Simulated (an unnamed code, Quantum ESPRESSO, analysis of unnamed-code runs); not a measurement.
# A hop of S in Al2ZnS4 (Fd-3m), charge +2 (Quantum ESPRESSO), part 3 of 3

How high is the barrier when S changes place in Al2ZnS4 (Fd-3m)? The case: V_S hop (3.3 Å), charge +2, in a cell of 56 host atoms with 1 S taken out.

Quantum ESPRESSO 7.5; Quantum ESPRESSO plane-wave DFT, PBEsol, GBRV 1.5 PBEsol potentials; nudged elastic band between two relaxed defect structures at fixed charge in a uniform background.

So far. Step 2 (Relaxation of the start point, charge +2): The forces met the threshold at once, with a largest force component of 0.014 eV/Å, so no atom was moved. Step 3 (Relaxation of the end point, charge +2): The forces met the threshold at once, with a largest force component of 0.020 eV/Å, so no atom was moved. The end lies within 1 meV of the start.

### Step 4. Nudged elastic band, charge +2

5 movable images are laid between the ends on the band that the unnamed code converged, shifted to this program's ends. Each image feels the true force across the path and a spring force along it. The highest image is set to climb to the top of the path.

This step: Quantum ESPRESSO plane-wave DFT, PBEsol, GBRV 1.5 PBEsol potentials; nudged elastic band between two relaxed defect structures at fixed charge in a uniform background.

Contents of neb.in:

```
BEGIN
BEGIN_PATH_INPUT
&PATH
  restart_mode = 'from_scratch'
  string_method = 'neb'
  nstep_path = 45
  ds = 1.5
  opt_scheme = 'broyden'
  num_of_images = 7
  k_max = 0.3
  k_min = 0.2
  CI_scheme = 'auto'
  path_thr = 0.05
/
END_PATH_INPUT
BEGIN_ENGINE_INPUT
&CONTROL
  prefix = 'pwscf'
  outdir = './tmp'
  pseudo_dir = './pseudo'
  disk_io = 'low'
/
&SYSTEM
  ibrav = 0
  nat = 55
  ntyp = 3
  ecutwfc = 40
  ecutrho = 324
  nbnd = 200
  occupations = 'fixed'
  tot_charge = 2
  nosym = .true.
/
&ELECTRONS
  conv_thr = 6d-08
  electron_maxstep = 100
  mixing_beta = 0.5
/
ATOMIC_SPECIES
Al    26.9815 al_pbesol_v1.uspp.F.UPF
Zn    65.3800 zn_pbesol_v1.uspp.F.UPF
S     32.0600 s_pbesol_v1.4.uspp.F.UPF
CELL_PARAMETERS angstrom
   9.9740448050    0.0000000000    0.0000000000
   0.0000000000    9.9740448050    0.0000000000
   0.0000000000    0.0000000000    9.9740448050
BEGIN_POSITIONS
FIRST_IMAGE
ATOMIC_POSITIONS crystal
Al     0.3770161998    0.3427424498    0.6230172497
Al     0.3751858398    0.8786678596    0.1258727599
Al     0.8745862696    0.3749748098    0.1253979299
Al     0.8740568296    0.8784500596    0.6249661797
Al     0.3752039498    0.1259159099    0.8786349896
Al     0.3770168998    0.6230368897    0.3427214298
Al     0.8745765896    0.1254279799    0.3749507798
Al     0.8740409696    0.6249966097    0.8784037396
Al     0.1215322099    0.1256712199    0.6247880597
Al     0.1215053399    0.6248187197    0.1256356099
Al     0.6250364497    0.1255832199    0.1255586999
Al     0.6570560897    0.6231070697    0.6230696897
Al     0.1243082899    0.3706691098    0.8757134496
Al     0.1243221899    0.8757730396    0.3706317798
Al     0.6248725597    0.3750705098    0.3750163998
Al     0.6294617597    0.8760692996    0.8760234296
Zn     0.2479891599    0.2526525599    0.2526219199
Zn     0.2123038499    0.7890729796    0.7890291396
Zn     0.7489583896    0.2524314799    0.7527603196
Zn     0.7489649396    0.7528118496    0.2523812499
Zn    -0.0025123100    0.0014743800    0.0014409600
Zn     0.0060955500    0.4937414698    0.4937080298
Zn     0.5052464897   -0.0071685400    0.4939168298
Zn     0.5052347597    0.4939485798   -0.0071844200
S      0.3834953898    0.1193455899    0.1193033699
S      0.8808253096    0.1188706999    0.6163476097
S      0.8808099496    0.6163852097    0.1188300199
S      0.3656376198    0.3666653398    0.8597405396
S      0.3656431898    0.8597771096    0.3666343898
S      0.8646133696    0.3661548798    0.3661209998
S      0.8674703596    0.8654445496    0.8654154096
S      0.3824655298    0.3904200698    0.3903955198
S      0.3868146898    0.8872296296    0.8871947696
S      0.8844117896    0.3853361498    0.8843397996
S      0.8844088796    0.8843805396    0.3852971398
S      0.3658908998    0.1166388199    0.6338497697
S      0.3658940798    0.6338717097    0.1166335999
S      0.8656174496    0.1347938399    0.1347685199
S      0.8833215896    0.6341791097    0.6341488297
S      0.1401780599    0.3669778098    0.6344045497
S      0.1343616799    0.8657158796    0.1324717299
S      0.6334867697    0.3669322898    0.1352162099
S      0.6330872997    0.8601740496    0.6345944997
S      0.1343736599    0.1324928999    0.8656798296
S      0.1401837799    0.6344439997    0.3669420098
S      0.6334889397    0.1352533899    0.3668867398
S      0.6330807697    0.6346215697    0.8601369896
S      0.1159572899    0.3847295598    0.1157352899
S      0.1132401999    0.8860739796    0.6140020097
S      0.6102759697    0.3896283798    0.6176982697
S      0.6152156097    0.8840971296    0.1160907499
S      0.1159504199    0.1157821199    0.3847070898
S      0.1132329999    0.6140307497    0.8860406796
S      0.6152181197    0.1161344599    0.8840663696
S      0.6102754797    0.6177479597    0.3896075698
INTERMEDIATE_IMAGE
ATOMIC_POSITIONS crystal
Al     0.3811770978    0.3446304674    0.6188497327
Al     0.3720183612    0.8785398109    0.1244285575
[... 53 atom lines left out ...]
INTERMEDIATE_IMAGE
ATOMIC_POSITIONS crystal
Al     0.3848246580    0.3509334582    0.6148858211
Al     0.3702147399    0.8794437288    0.1238364618
[... 53 atom lines left out ...]
INTERMEDIATE_IMAGE
ATOMIC_POSITIONS crystal
Al     0.3882104951    0.3620189504    0.6111499306
Al     0.3691664435    0.8803661066    0.1234426928
[... 53 atom lines left out ...]
INTERMEDIATE_IMAGE
ATOMIC_POSITIONS crystal
Al     0.3867232140    0.3714082946    0.6126612723
Al     0.3685142104    0.8802212449    0.1237771494
[... 53 atom lines left out ...]
INTERMEDIATE_IMAGE
ATOMIC_POSITIONS crystal
Al     0.3819893820    0.3765500394    0.6175398517
Al     0.3682002025    0.8787563428    0.1239402661
[... 53 atom lines left out ...]
LAST_IMAGE
ATOMIC_POSITIONS crystal
Al     0.3741562198    0.3753166698    0.6258250319
Al     0.3698366398    0.8757837796    0.1252583421
[... 3 atom lines left out ...]
Al     0.3419194298    0.6230970997    0.3780832020
[... 5 atom lines left out ...]
Al     0.6220390697    0.6231328697    0.6578491119
[... 2 atom lines left out ...]
Al     0.6221185397    0.3428001298    0.3779013720
[... 4 atom lines left out ...]
Zn     0.7880288996    0.7886623196    0.2133370021
[... 2 atom lines left out ...]
Zn     0.4930613198   -0.0069769800    0.5061453619
[... 5 atom lines left out ...]
S      0.3658047698    0.8598386296    0.3665351020
[... 2 atom lines left out ...]
S      0.3895426898    0.3904519098    0.3833500620
[... 10 atom lines left out ...]
S      0.6336551797    0.8602275196    0.6339784019
[... 1 atom line left out ...]
S      0.1158743399    0.6339114597    0.3668461220
[... 4 atom lines left out ...]
S      0.6168692797    0.3896011998    0.6111502719
[... 4 atom lines left out ...]
S      0.3885338198    0.6179873597    0.6113407519
END_POSITIONS
K_POINTS crystal
1
0.25 0.25 0.25 1.0
END_ENGINE_INPUT
END
```

Run with:

```sh
$ OMP_NUM_THREADS=1 mpirun -n 16 neb.x -ni 4 -inp neb.in > neb.out
```

Log:

```text
[shortened: banners, details of potentials and solvers, and blank lines are left out]
[banner, memory and clock lines left out]
     path-images division:  nimage    =       4
     initial path length           =  7.6052 bohr
     initial inter-image distance  =  1.2675 bohr
     string_method                 =    neb
     restart_mode                  =    from_scratch
     opt_scheme                    =    broyden
     num_of_images                 =    7
     nstep_path                    =    45
     CI_scheme                     =    auto
     first_last_opt                =    F
     use_freezing                  =    F
     ds                            =    1.5000 a.u.
     k_max                         =    0.3000 a.u.
     k_min                         =    0.2000 a.u.
     path_thr                      =    0.0500 eV / A
     ------------------------------ iteration   1 ------------------------------
     activation energy (->) =   2.122746 eV
     activation energy (<-) =   2.122612 eV
     image        energy (eV)        error (eV/A)        frozen
         1     -61853.8143524            0.013852            T
         2     -61853.2826037            0.777539            F
         3     -61852.2921166            0.915703            F
         4     -61851.6916068            0.035340            F
         5     -61852.2951878            0.917535            F
         6     -61853.2852652            0.775190            F
         7     -61853.8142184            0.019499            T
     climbing image =  4
     path length          =  7.605 bohr
     inter-image distance =  1.268 bohr
     ------------------------------ iteration   2 ------------------------------
     activation energy (->) =   2.122456 eV
     activation energy (<-) =   2.122322 eV
     image        energy (eV)        error (eV/A)        frozen
         1     -61853.8143524            0.013852            T
         2     -61853.2426439            0.630484            F
         3     -61852.2444468            0.588122            F
         4     -61851.6918965            0.022266            F
         5     -61852.2473492            0.589764            F
         6     -61853.2454382            0.629653            F
         7     -61853.8142184            0.019499            T
     climbing image =  4
     path length          =  7.584 bohr
[...]
------------------------------ iteration   3 ------------------------------
     activation energy (->) =   2.122245 eV
     activation energy (<-) =   2.122111 eV
     image        energy (eV)        error (eV/A)        frozen
         1     -61853.8143524            0.013852            T
         2     -61853.1148189            0.065282            F
         3     -61852.1325982            0.090354            F
         4     -61851.6921071            0.022999            F
         5     -61852.1349733            0.088365            F
         6     -61853.1178393            0.065608            F
         7     -61853.8142184            0.019499            T
     climbing image =  4
     path length          =  7.542 bohr
[...]
------------------------------ iteration   4 ------------------------------
     activation energy (->) =   2.122184 eV
     activation energy (<-) =   2.122050 eV
     image        energy (eV)        error (eV/A)        frozen
         1     -61853.8143524            0.013852            T
         2     -61853.1160590            0.040232            F
         3     -61852.1383794            0.029511            F
         4     -61851.6921681            0.020443            F
         5     -61852.1406705            0.029860            F
         6     -61853.1189480            0.040906            F
         7     -61853.8142184            0.019499            T
     climbing image =  4
     path length          =  7.550 bohr
     inter-image distance =  1.258 bohr
     neb: convergence achieved in   4 iterations
```

The path, image by image:

```tsv
image	path (Å)	energy (eV)	S55: x, y, z (Å)
0	0.000	0.0000	6.087, 6.161, 3.886
1	0.786	0.6983	5.735, 6.120, 4.235
2	1.435	1.6760	5.349, 6.002, 4.622
3	1.997	2.1222	4.981, 5.910, 4.990
4	2.560	1.6737	4.612, 6.002, 5.359
5	3.209	0.6954	4.225, 6.121, 5.745
6	3.995	0.0001	3.875, 6.164, 6.098
```

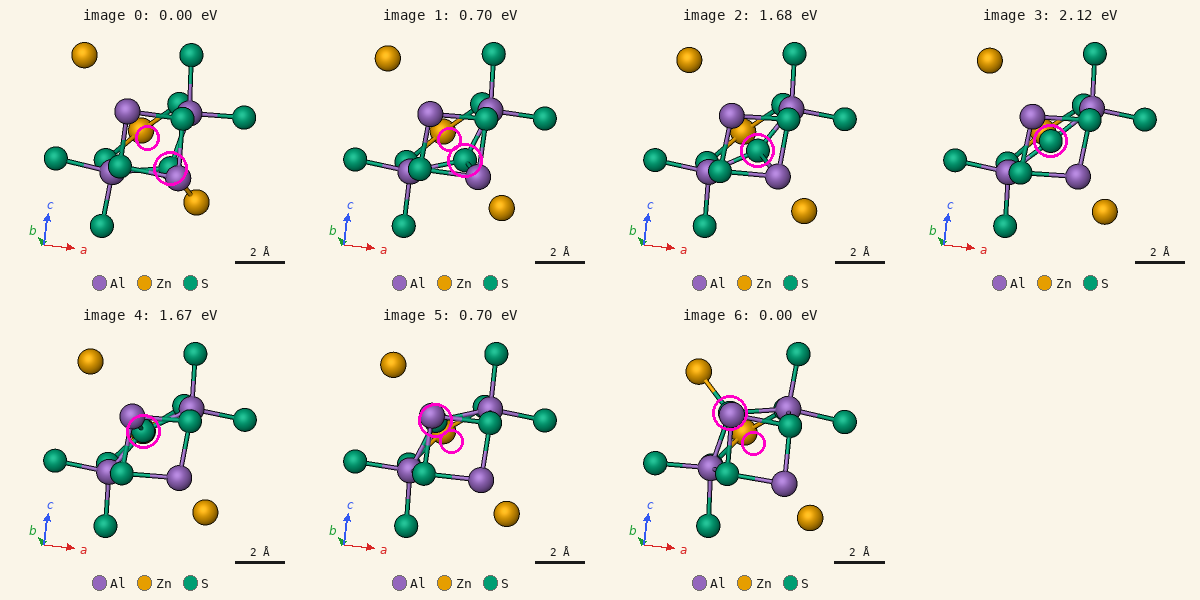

Images along the path; S55 is ringed. A ring with no atom in it marks the middle of the ideal hop. Bonds to atoms that aren't drawn are left out.

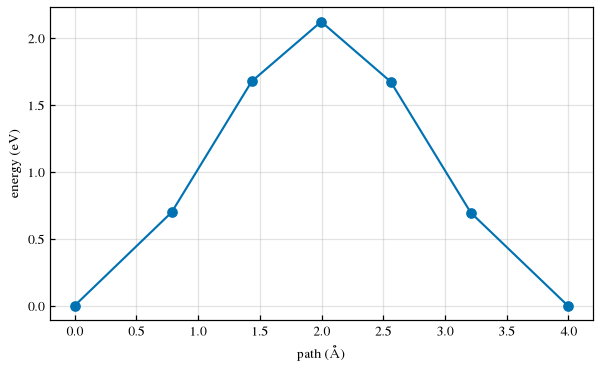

Energy along the path.

This step gave:

```
barrier forward  : 2.122 eV
barrier backward : 2.122 eV
end less start   : 1.34e-4 eV
hop length       : 3.128 Å
```

The band met its tolerance of 0.05 eV/Å after 4 iterations, with image 3 on top (the start counts as 0). S55, which moves farthest between the ends, has 1 Zn at 2.37 Å and 3 Al at 2.37 to 2.43 Å nearest at the start and 2 Al at 2.19 Å at the top.

### Step 5. Results

| Property | Result |
| --- | --- |
| barrier forward | 2.12 eV |
| barrier backward | 2.12 eV |
| end less start | 0.00 eV |
| hop length | 3.13 Å |
| band iterations, as the log counts them | 4 |

The top of the band lies 2.12 eV above the start and 2.12 eV above the end, which are alike in energy and neighbours. With an assumed prefactor of 1e13 per second it gives one hop a second along this one path at about 820 K; whether such hops link up through the crystal wasn't checked. The order of the top as a saddle was not checked for all atoms, so a bent path could be lower. No image-charge correction is applied; it largely cancels along a path if the charge stays localised alike. What this leaves open: one k-point off the zone centre stands for the whole zone.

[Logs are printed without paths, hosts, clocks, repeated set-up lines and the standing remarks that a program may print on its own settings, such as how far it seeks lower states.]

[Hosts, paths, dates, database ids (printed as entryN), source tags and the programs' standing remarks are cut or masked in the printed files.]
